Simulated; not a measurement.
# Single-point calculation, with input and output: Si₃₁S

The run: single-point calculation of Si₃₁S (defect cell, 32 atoms in the cell). Method and program: DFT PBE, scalar-relativistic, plane waves, PAW, spin-polarised.

The structure derives from a Materials Project entry. Figures and captions count atoms from 1; the log counts them from 0 in places.

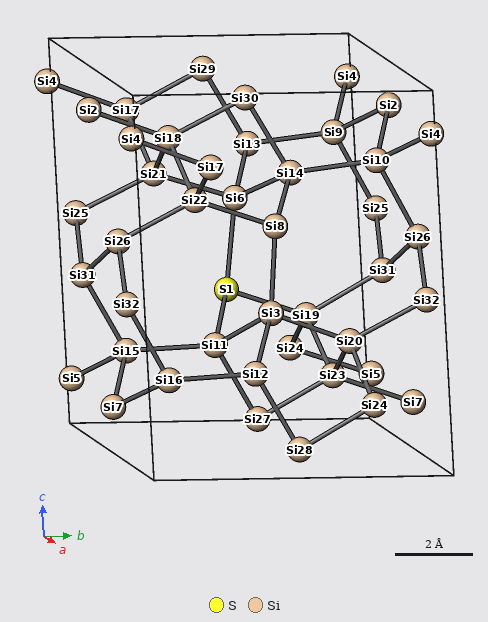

Figure 1. The input geometry (ball-and-stick view of the cell of the calculation, seen slightly off an axis; atoms are numbered from 1 in the order of the input). An atom can appear more than once, as a periodic image. Near neighbours in the periodic cell (some may lie outside the picture): S has 4 Si at 2.31 to 2.53 Å; Si has 4 Si at 2.31 to 2.41 Å; Si has 1 S at 2.31 to 2.53 Å and 3 Si at 2.31 to 2.40 Å.

Summary:

```tsv
quantity	value
outcome	converged
electrons treated	130
free energy	−20608.3445 eV
Fermi energy	6.439 eV
gap on the k-point mesh	none (metallic)
net moment of the cell	0.00 μB
integrated absolute moment	0.00 μB
largest force (length of the vector)	0.016 eV/Å
hardware	4 threads of Intel Xeon (Granite Rapids), 32 GiB of memory available, shared host
wall time	8.6 s (CPU time 33 s)
peak memory	1.8 GiB
```

Notes:

Warnings of the run: the state was not tested for a lower one. The k-point mesh is coarse for a cell of this size, so the results may not be converged.

Input:
```yaml
crystal:
  lattice:
    - [-1.0e-06, -7.691861, 0.0]
    - [6.1674, 1.922965, 6.288814]
    - [-7.661131, 1.922965, 6.288814]
  atoms:
    - { symbol: S, position: [0.2055739685, 0.4915957546, 0.3718331021] }
    - { symbol: Si, position: [0.4692467506, 0.9941008441, 0.8838663479] }
    - { symbol: Si, position: [0.719241459, 0.4966965738, 0.3864049284] }
    - { symbol: Si, position: [0.971501928, 0.9950096306, 0.8839921843] }
    - { symbol: Si, position: [0.0329261293, 0.0059428831, 0.1212479044] }
    - { symbol: Si, position: [0.292308814, 0.5125818412, 0.6229325968] }
    - { symbol: Si, position: [0.5316522312, 0.0049176729, 0.1213062178] }
    - { symbol: Si, position: [0.7878855279, 0.5082007105, 0.6223992097] }
    - { symbol: Si, position: [0.1649438425, 0.8879691488, 0.7695210944] }
    - { symbol: Si, position: [0.667306224, 0.8898659006, 0.7710200242] }
    - { symbol: Si, position: [0.4265250078, 0.3836865343, 0.2615593134] }
    - { symbol: Si, position: [0.8951450519, 0.3864305403, 0.2565495198] }
    - { symbol: Si, position: [0.092631137, 0.6179559491, 0.7322508375] }
    - { symbol: Si, position: [0.5918677923, 0.620918889, 0.7312199867] }
    - { symbol: Si, position: [0.3370907363, 0.1104326805, 0.2372383061] }
    - { symbol: Si, position: [0.8369156378, 0.1132158075, 0.234432258] }
    - { symbol: Si, position: [0.0165738639, 0.2418887037, 0.8126713123] }
    - { symbol: Si, position: [0.513690488, 0.2418974372, 0.8145055878] }
    - { symbol: Si, position: [0.2571501819, 0.7383492306, 0.3100614085] }
    - { symbol: Si, position: [0.7627243901, 0.7419239801, 0.3175781896] }
    - { symbol: Si, position: [0.2385866507, 0.2610172071, 0.6808350644] }
    - { symbol: Si, position: [0.7369064889, 0.2590026303, 0.6859282226] }
    - { symbol: Si, position: [0.4853085124, 0.7542452182, 0.186982717] }
    - { symbol: Si, position: [0.9785009074, 0.7544512432, 0.1835916408] }
    - { symbol: Si, position: [0.1461029253, 0.0194687524, 0.5673815732] }
    - { symbol: Si, position: [0.6475888251, 0.0195941478, 0.5683177924] }
    - { symbol: Si, position: [0.3958847982, 0.5199593503, 0.0634069614] }
    - { symbol: Si, position: [0.8924624324, 0.5204353335, 0.0578956035] }
    - { symbol: Si, position: [0.1050911613, 0.4800944462, 0.9307564322] }
    - { symbol: Si, position: [0.5983727822, 0.4824533466, 0.9288405631] }
    - { symbol: Si, position: [0.3536853921, 0.9751088371, 0.4379756814] }
    - { symbol: Si, position: [0.8539199679, 0.9809478653, 0.4357006392] }
magnetization:
  spin_polarized: true
basis:
  ecutwfc: 420
  fft_grid_basis: typed
kpoints:
  mp_grid: { grid: [2, 2, 1] }
hamiltonian:
  xc: pbe
  pseudopotentials: { kind: paw }
scf:
  occupations: { method: gaussian, width: 0.05 }
  n_extra_bands: 12
output:
  forces: true
  stress: false
  eigenvalues: true
  bader: false
  write_density: false
  volumetric_format: npy
  populations: true
  band_densities:
    - { e_range: [-0.25, 0.25] }
    - { e_range: [-1.2, 0.0] }
    - { e_range: [0.0, 1.2] }
  dos:
    e_range: [-30, 8]
    de: 0.02
    method: { smearing: { sigma: 0.03, scheme: gaussian } }
    projected: { site_lists: { S: [S], Si: [Si] } }
checkpoint:
  read: start.run
  write: ck
  compress: false
  write_wavefunctions: false
  write_every: 100000
```

Launched with:
```bash
dft run input.yaml --threads 4 --pin off --max-ram 10240MiB --backend cpu --events-out ev --progress --plain --runs-dir out
```

What the program printed:
```
Warning: checkpoint.read: spin seed differs: saved 4a516dbbef90…, current f8881658cbcc…; the loaded state replaces the seed-built initial guess (but the starting_ns of a DFT+U solve that opens without the state's occupation matrices), so the run may converge into the producing seed's basin, or, where the symmetry group that follows from this deck's starting moments and starting_ns does not hold the saved magnetisation, lose that magnetisation at its first build. Where atoms have moved since the state was saved, this difference can also decide whether moments are moved with them. A self-consistent run of this deck without the state starts from its starting moments and, under a DFT+U term, its starting_ns
scf.n_extra_bands = 12 over 65 filled bands (N_el = 130.0): the run solves 77 bands
Engine: dft, x86_64-unknown-linux-gnu
Pseudopotentials: kind: paw
Pseudopotential: S, paw, valence charge 6, recommended cutoff 420 eV (normal), S.paw
Pseudopotential: Si, paw, valence charge 4, recommended cutoff 420 eV (normal), Si.paw
Functional definition: PBE
  parameter kappa = 0.804
  parameter beta = 0.06672455060314922
  exchange = pbe_x(kappa = kappa, mu = beta*pi^2/3)
  correlation = pbe_c(beta = beta)
Crystal: 32 atoms, lattice volume = 668.923 Å³
Basis set: ecut = 420 eV, 13067 PW (Γ), exchange–correlation on 108×128×144 points (8 copies of the dense FFT grid, shifted against one another)
Bands: 77, of which v1, the nominal top of the filled ones, is band 65 counted from 1 (64 counted from 0)
Symmetry: 1 space group operations
Space group: P1 (ITA 1), of the structure as read, at distance tolerance 8.7e-5 Å
k-points: 4
Non-local potential: S, projectors of the file, l = 0: 2, l = 1: 2, l = 2: 2
Non-local potential: Si, projectors of the file, l = 0: 2, l = 1: 2, l = 2: 2
PAW form: soft (Blöchl's): semilocal exchange-correlation on the pseudo side does not see the compensation charge
PAW one-centre angular grid: S, 110 points (default); XC on 64 Gauss nodes
PAW one-centre angular grid: Si, 110 points (default); XC on 64 Gauss nodes
Initial density: read from a saved state, or passed on in memory by an earlier SCF of this step, an earlier step, the calling program or the single point that the run made first
Stability of the state it starts from, as read at its close in the collinear treatment: not read negative (Ritz values of 1 − χ₀K, real part plus size of imaginary part, from 0.17 to 0.41, by its mixing steps under no symmetry); its run was given moments
Initial wavefunctions: pseudopotential atomic-orbital guess
Functional: x = pbe(κ = 0.804, μ = 0.2195149727645171), c = pbe(β = 0.06672455060314922)
iter 1 solved again at ethr=1.58e-7 eV; its pass at ethr=3.10e-3 eV (dr2=2.06e-4 eV) is discarded
SCF iter   1: F=—  HF=-20608.344548 eV  |F-HF|=—  |Δ(HF+E_count)|=         —  Δρ=3.80e-7 (↑3.80e-7 ↓3.65e-7)  dr2=4.92e-9  dr2_m=3.32e-11  M=0.000 μB ∫|m|=0.000 μB  β_m=0.30  ethr=1.58e-7  ⟨swp⟩=4.8  Hψ=5212  notcnv=0
eigensolver tolerance schedule: the retry pair's looser diagonalisation over-reported the residual by 41776.77 of it (diagonalisation noise at an unbounded share of the residual, at the tolerance the schedule requests for it); recorded, not acted on — ethr = c·dr2/N_el stays at c = 1.0e-1
preconditioner: auto → Kerker (q_TF=auto, 2.076 Å⁻¹)  [metal: Δε(μ)=0.048 eV  Ē_g=6.880 eV  σ=0.050 eV  W_gap=0.50  n_scr=106 (ndim 8)  ℏωp=16.4 eV  f_vac=0.000  D(μ)=8.99/eV (n_scr^D=42)]
spin=Collinear: Kerker preconditioning applied to the charge; magnetization (m = ρ↑ − ρ↓) channel mixes plain (no charge-response kernel on spin).
SCF iter   2: F=—  HF=-20608.344470 eV  |F-HF|=—  |Δ(HF+E_count)|=   7.83e-5  Δρ=1.33e-7 (↑1.14e-7 ↓1.33e-7)  dr2=5.74e-10  dr2_m=2.69e-11  M=0.000 μB ∫|m|=0.000 μB  β_m=0.28  ethr=3.79e-12  ⟨swp⟩=12.6  Hψ=3135  notcnv=0
SCF iter   3: F=-20608.344470 eV  HF=-20608.344470 eV  |F-HF|=4.37e-11  |Δ(HF+E_count)|=  9.46e-11  Δρ=1.12e-7 (↑9.64e-8 ↓1.12e-7)  dr2=4.28e-10  dr2_m=2.32e-11  M=0.000 μB ∫|m|=0.000 μB  ethr=1.00e-12  ⟨swp⟩=1.0  Hψ=1266  notcnv=0
SCF 1 converged in 3 iterations: F = -20608.344470 eV  dr2 = 4.28e-10
  greatest PAW one-centre occupation: 0.869 electrons in one spin orbital (limit 2), on the S atom at site 0 (counted from 0), in its partial waves of l = 0
NSCF: frozen V_eff on 2 k-points
SCF converged after 3 iterations
Magnetization: 0.0002 μB (65.0001 up, 64.9999 down)
Absolute magnetization: 0.0002 μB (∫|ρ↑−ρ↓|, with the PAW one-centre terms)
Spin contamination: 0.0000 ħ² per cell (⟨S²⟩ above its minimum at these occupations)
Per-site moments (μB) at R_I (Å): [(2.6273652634024714e-6, 0.9528020753528457), (9.388531965496587e-7, 0.9675168878998618), (6.340949046964661e-7, 0.9577716352968341), (9.673224620902467e-7, 0.9673477157546098), (6.254585292301637e-8, 0.9673477157546098), (3.5140692644020135e-6, 0.962549771055117), (3.598060799469946e-8, 0.9681187306661226), (2.1779125165756826e-6, 0.962336682081436), (1.3475694782856998e-6, 0.979569081376792), (1.163449334831723e-6, 0.9764097901217998), (1.930689768423945e-6, 0.9694889142336837), (4.0380522338509823e-7, 0.982479598864003), (1.5993197513872978e-6, 0.9785596385085649), (1.1308096994401539e-6, 0.962549771055117), (8.024689228073876e-7, 0.9806538934200417), (3.853156643597441e-7, 0.982547213678508), (4.045122827685748e-6, 0.9531441214961538), (3.775757821072292e-6, 0.9542356224221059), (5.797936953276694e-7, 0.9528020753528457), (1.0470275651942045e-7, 0.9538017258660391), (2.935766221312203e-6, 0.9559094028411582), (2.9050176024103903e-6, 0.9560960644492505), (7.316041873456433e-7, 0.9508166579392493), (3.9896119100659934e-7, 0.9540219809632746), (1.2176378168757808e-6, 0.9559094028411582), (1.0105306638857164e-6, 0.9560960644492505), (1.3673654703364776e-6, 0.9508166579392493), (1.718703363334139e-6, 0.9540219809632746), (1.4010848757223301e-6, 0.9531441214961538), (1.2239654969140898e-6, 0.9542356224221059), (9.899021093660353e-7, 0.9618327649055607), (1.5353325094904886e-7, 0.9557942607028835)]
Free energy (F): -20608.344470 eV
Harris-Foulkes:  -20608.344470 eV  (|F-HF|=4.37e-11)
Internal energy: -20608.333232 eV  (E = F + TS)
E sigma→0 (E₀):  -20608.338851 eV
Entropy (-TS):   -0.011238 eV (-0.351 meV/atom)
Fermi energy:    6.438962 eV
--- Per-component energies (eV) ---
  E_band       = 84.277801
  E_kinetic    = 1355.635610
  E_local      = -1266.739461  (includes V_loc(G=0)·N_el)
  E_nonlocal   = 832.764372
  E_hartree    = 388.809356
  E_xc         = -1806.114982
  E_vxc        = -1533.980212  (∫ρ·V_xc dr)
  E_paw        = -16495.756689  (= ΣΔE_a)
  E_vpaw       = -81.021243  (= ΣTr[D̂ρ^β])
  E_aug_tail   = 0.000191  (compensation charges beyond the density's cutoff)
  E_ewald      = -3616.931630
  E_smearing   = -0.011238  (= −TS)
  E_closure    = 0.000000  (closes the sum)
  Σ components = -20608.344470   (vs F -20608.344470, Δ=0.00e0)
--- Forces (eV/Å), atoms counted from 1 ---
  atom   1  S     -0.00931847    -0.00415328    -0.01138950
  atom   2  Si    -0.00300178     0.00152141    -0.00466466
  atom   3  Si    -0.00510912    -0.00738811     0.00485369
  atom   4  Si    -0.00134572    -0.00427125    -0.00069334
  atom   5  Si     0.00079757    -0.00239385     0.00219833
  atom   6  Si    -0.00608187     0.00016832    -0.00270636
  atom   7  Si     0.00285929     0.00547338     0.00203867
  atom   8  Si     0.00421266     0.00319711    -0.00789802
  atom   9  Si     0.00171701     0.00294288     0.00210146
  atom  10  Si     0.00165482    -0.00090364     0.00308858
  atom  11  Si     0.00349832     0.01049059    -0.00410509
  atom  12  Si     0.00207607     0.00463609    -0.01164866
  atom  13  Si    -0.00097644     0.00152390     0.00800597
  atom  14  Si    -0.00564124    -0.00517581     0.00760620
  atom  15  Si    -0.00658900    -0.00173146    -0.01131316
  atom  16  Si    -0.00668640     0.00236129    -0.00699183
  atom  17  Si    -0.00344105    -0.00157138     0.00380459
  atom  18  Si    -0.00671706    -0.00293056     0.00752290
  atom  19  Si     0.01096438    -0.00055594     0.00344181
  atom  20  Si     0.01122535    -0.00771395     0.00169290
  atom  21  Si    -0.00726063     0.00189110    -0.00475887
  atom  22  Si    -0.00164139     0.00522982    -0.00375210
  atom  23  Si     0.01270204     0.00615779     0.00437711
  atom  24  Si     0.01374052    -0.00692914     0.00402039
  atom  25  Si     0.00362156    -0.00222127     0.00219510
  atom  26  Si     0.00073967     0.00073175     0.00525903
  atom  27  Si    -0.00466919     0.00213704    -0.00239455
  atom  28  Si     0.00050828     0.00025573     0.00397696
  atom  29  Si    -0.00326844    -0.00038427     0.00234151
  atom  30  Si     0.00425874    -0.00251504     0.00169935
  atom  31  Si    -0.00026766     0.00233893     0.00161814
  atom  32  Si    -0.00256609    -0.00021920     0.00047875
  max |Σ_I F_I| component: 5.29e-6 eV/Å
--- Band table (eV; the first three rows and the last of 8) ---
  k-point 0 ↑: bands = ["-8.7434", "-6.0203", "-5.3389", "-4.8799", "-4.1673", "-4.0930", "-4.0159", "-3.8803", "-3.8064", "-3.7250", "-3.6685", "-3.4643", "-3.2677", "-3.2012", "-2.5754", "-2.3252", "-1.9147", "-1.7233", "-1.3999", "-1.2351", "-0.9524", "-0.8650", "-0.7487", "-0.6148", "-0.4049", "-0.0881", "0.0310", "0.2865", "0.4065", "0.9862", "1.2101", "1.3595", "1.4856", "1.7214", "1.8465", "2.1085", "2.2634", "2.4030", "2.4680", "2.5099", "2.7201", "2.7938", "2.9898", "3.0786", "3.1813", "3.2179", "3.2942", "3.3014", "3.4851", "3.5568", "3.6500", "3.6852", "3.8253", "3.9033", "4.0880", "4.2637", "4.3497", "4.6366", "4.7142", "5.0337", "5.0670", "5.0941", "5.5321", "5.5601", "5.9424", "6.2896", "6.4628", "6.7110", "6.9252", "7.1186", "7.3231", "7.4630", "7.4798", "7.5354", "7.7234", "7.7594", "7.9076"]
  k-point 1 ↑: bands = ["-8.7406", "-5.8055", "-5.5899", "-4.8616", "-4.7164", "-4.0651", "-4.0146", "-3.9752", "-3.9302", "-3.6113", "-3.4906", "-3.1667", "-2.8343", "-2.7762", "-2.6152", "-2.4797", "-1.9291", "-1.5336", "-1.2253", "-1.1749", "-1.0249", "-0.9687", "-0.7714", "-0.5580", "-0.5074", "-0.4641", "-0.3316", "-0.1164", "0.2886", "0.6151", "1.0194", "1.2961", "1.4667", "1.4981", "1.9170", "2.1312", "2.2508", "2.3040", "2.3370", "2.6761", "2.8424", "3.0007", "3.1257", "3.1474", "3.1986", "3.4736", "3.5096", "3.6739", "3.8177", "3.8819", "4.0079", "4.0394", "4.0761", "4.1204", "4.1953", "4.4036", "4.4448", "4.6736", "4.7012", "4.8475", "4.9124", "4.9573", "4.9963", "5.0904", "5.7895", "6.4151", "6.5959", "6.8510", "6.9738", "7.0994", "7.2498", "7.3483", "7.4108", "7.4837", "7.5436", "7.6196", "7.7300"]
  k-point 2 ↑: bands = ["-8.7319", "-5.6227", "-5.3887", "-4.9658", "-4.9070", "-4.5166", "-4.2113", "-3.7127", "-3.6573", "-3.5921", "-3.4890", "-3.3814", "-3.1517", "-3.1219", "-2.7376", "-2.5911", "-2.0203", "-1.7976", "-1.3644", "-1.0128", "-0.9980", "-0.8858", "-0.1490", "0.0038", "0.2287", "0.4967", "0.6631", "0.8743", "0.9991", "1.0472", "1.1740", "1.3096", "1.4489", "1.5498", "1.8340", "1.9374", "1.9728", "2.0354", "2.1647", "2.3253", "2.4997", "2.5169", "2.6778", "2.7221", "2.8097", "3.0132", "3.0541", "3.1183", "3.1481", "3.1696", "3.2315", "3.3774", "3.4830", "3.5678", "3.6924", "3.9272", "4.0598", "4.0970", "4.2452", "4.3779", "4.4416", "4.5296", "4.9959", "5.1985", "6.7114", "7.1698", "7.2153", "7.4379", "7.6021", "7.7332", "7.8783", "7.9746", "8.0457", "8.1711", "8.2259", "8.3561", "8.4439"]
  k-point 3 ↓: bands = ["-8.7302", "-5.4651", "-5.2955", "-5.0876", "-4.8678", "-4.5818", "-4.4636", "-4.3036", "-3.9915", "-3.6552", "-3.3794", "-3.2553", "-2.8101", "-2.5463", "-2.2221", "-2.0449", "-1.9601", "-1.7302", "-1.3332", "-1.0505", "-1.0008", "-0.9417", "-0.6626", "-0.6308", "0.1524", "0.4323", "0.5784", "0.5960", "0.7507", "0.9237", "1.0891", "1.1229", "1.2416", "1.3499", "1.6493", "1.7435", "2.0024", "2.1602", "2.2757", "2.3632", "2.3913", "2.5259", "2.5868", "2.6198", "2.7159", "2.8842", "3.0682", "3.2791", "3.3914", "3.5907", "3.7467", "3.8764", "3.9163", "3.9263", "3.9714", "4.0046", "4.2949", "4.3663", "4.4190", "4.5261", "4.5719", "4.6837", "4.8207", "4.8472", "6.7276", "7.0342", "7.1742", "7.4493", "7.5106", "7.6530", "7.8720", "7.8766", "7.9565", "8.0160", "8.1495", "8.2688", "8.3825"]
--- Löwdin populations: 32 sites ---
  site symbol       q [e]    m [muB]
     0      S      6.0287     0.0000
     1     Si      3.9628     0.0000
     2     Si      3.9592     0.0000
     3     Si      3.9624     0.0000
     4     Si      3.9588     0.0000
     5     Si      3.9004     0.0000
     6     Si      3.9416     0.0000
     7     Si      3.9679     0.0000
     8     Si      3.9483     0.0000
     9     Si      3.9453     0.0000
    10     Si      3.8763     0.0000
    11     Si      3.8706     0.0000
    12     Si      3.9567     0.0000
    13     Si      3.9543     0.0000
    14     Si      3.9592     0.0000
    15     Si      3.9624     0.0000
    16     Si      3.9898     0.0000
    17     Si      3.9868     0.0000
    18     Si      3.8550     0.0000
    19     Si      3.9878     0.0000
    20     Si      3.9895     0.0000
    21     Si      3.9855     0.0000
    22     Si      3.9990     0.0000
    23     Si      3.9883     0.0000
    24     Si      3.9521     0.0000
    25     Si      3.9535     0.0000
    26     Si      3.9511     0.0000
    27     Si      3.9755     0.0000
    28     Si      3.9336     0.0000
    29     Si      3.9461     0.0000
    30     Si      3.9611     0.0000
    31     Si      3.9504     0.0000
  spilling = 0.011076 (of n_electrons = 130.000000)
--- Band densities, each state counted as filled ---
  window                                       electrons  max residual (eV)  cut levels
  e_range: [-0.25, 0.25]             1.000000 + 1.000000             1.2e-4           0
  e_range: [-1.2, 0]                 1.500000 + 1.500000             1.5e-6           0
  e_range: [0, 1.2]                  7.000000 + 7.000000             9.8e-5           0
```

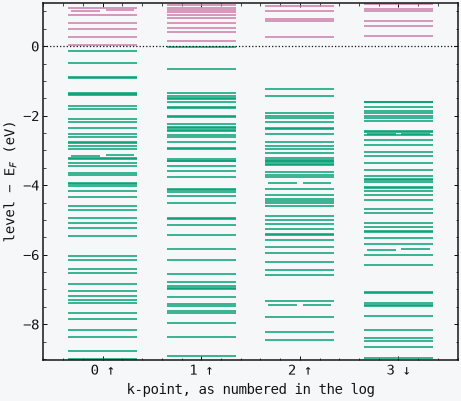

Figure 2. Kohn–Sham levels near the Fermi level (dotted) at the few k-points that the log prints; levels within 0.02 eV of each other stand side by side. The system is metallic on the full mesh.
